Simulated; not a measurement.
# Band structure of CaGaSiH

CaGaSiH in the trigonal space group P3m1, a = 4.091 Å and c = 4.763 Å. The bands below were calculated with the PBEsol functional (a plane-wave cutoff of 420 eV and 12 × 12 × 8 k-points). Dots are the computed points. Zero is the top of the valence band.

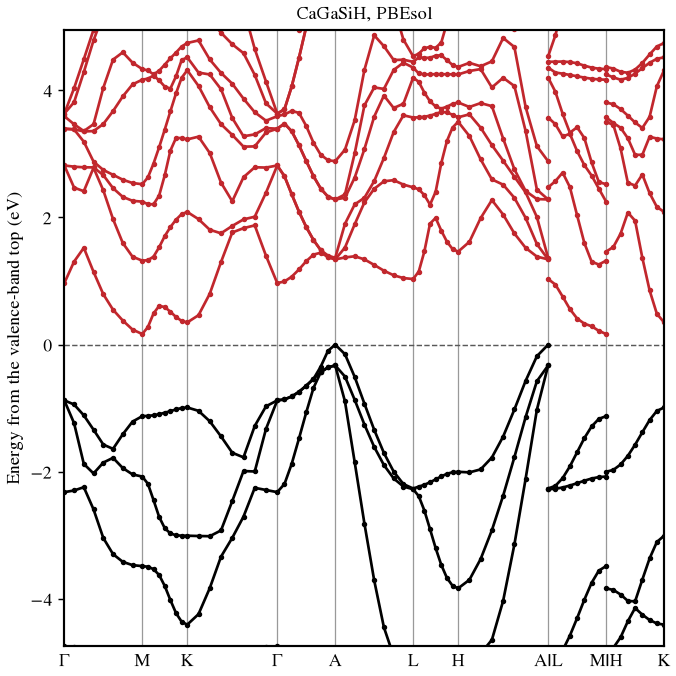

Along this path the valence-band top lies at A and the conduction-band bottom at M. That makes an indirect gap of 0.17 eV. Vertical transitions start at 1.29 eV, at M. Gaps from PBEsol tend to fall short of measured ones, often by a third or more.

| point | highest filled (eV) | lowest empty (eV) | difference (eV) |
| --- | --- | --- | --- |
| Γ | −0.88 | 0.97 | 1.84 |
| M | −1.12 | 0.17 | 1.29 |
| K | −0.99 | 0.35 | 1.34 |
| A | 0.00 | 1.34 | 1.34 |
| L | −2.26 | 1.03 | 3.29 |
| H | −2.00 | 1.46 | 3.46 |

Run times and hardware (PBEsol, CaGaSiH, 4 atoms, k-mesh 12×12×8, cutoff 420 eV), all on 2 threads of Arm Neoverse V2, shared host:

| run | dense mesh | wall time |
| --- | --- | --- |
| relaxation of atoms | – | 38 s |
| SCF, dense-mesh levels and bands, from a saved state | 18×18×12 | 25 s |
